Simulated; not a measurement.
# How the atoms sit in EuZn₂Sb₂

EuZn₂Sb₂ in the monoclinic space group C2/m, a = 7.638 Å, b = 4.459 Å, c = 7.118 Å and β = 90.2°. The picture shows the structure after relaxing cell and atoms with LDA.

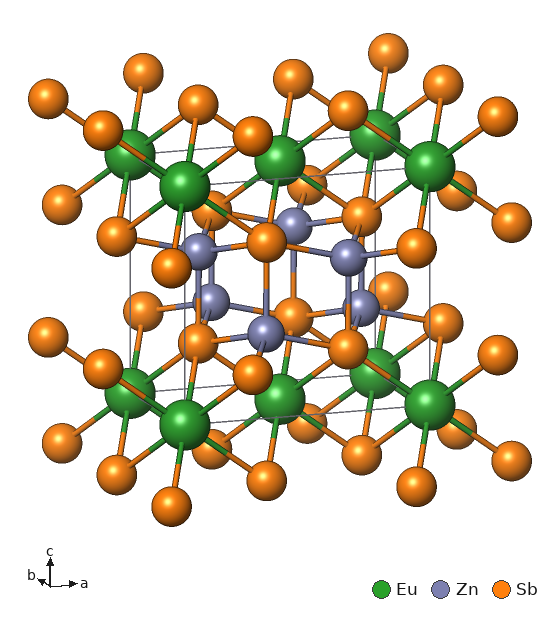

The frame is the conventional cell. Atoms beyond the cell are drawn where they complete the neighbours of those inside.

Each Eu has six Sb neighbours, 3.17 Å away, at the corners of an octahedron. Each Zn has four Sb neighbours, 2.64–2.73 Å away, at the corners of a tetrahedron. The EuSb₆ octahedra share edges with one another. The ZnSb₄ tetrahedra share edges and corners with one another. Each Sb is bound to three Eu and four Zn. The bonds link all atoms into one three-dimensional net.

With 2 formula units in a cell of 242.4 Å³ the density is 7.21 g/cm³. Whether EuZn₂Sb₂ takes this structure at room conditions isn't tested here.

The run (cell relaxation, LDA, spin-polarised, EuZn2Sb2, 10 atoms, k-mesh 6×6×4, cutoff 420 eV) took 2.4 min on 4 threads of Intel Xeon 6975P-C (Granite Rapids), shared host.
